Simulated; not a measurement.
# MgSc: crystal structure

MgSc, cubic, space group Pm3̄m (No. 221), with a = 3.599 Å. Cell and atoms were relaxed with PBE.

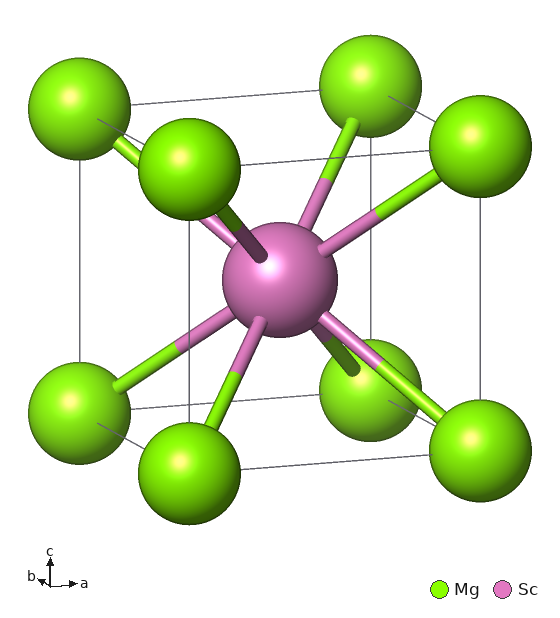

Thin lines mark the conventional cell.

Each Mg has eight Sc neighbours, 3.12 Å away, at the corners of a regular cube. Each Sc has eight Mg and six Sc neighbours, eight at 3.12 Å and six at 3.60 Å.

The conventional cell holds 1 formula unit in 46.6 Å³, which makes a density of 2.47 g/cm³. Whether MgSc takes this structure at room conditions isn't tested here.

Measured cost: 2.3 s on 1 thread of AMD EPYC 9R45 (Zen 5), shared host (cell relaxation, PBE, MgSc, 2 atoms, k-mesh 11×11×11, cutoff 420 eV).
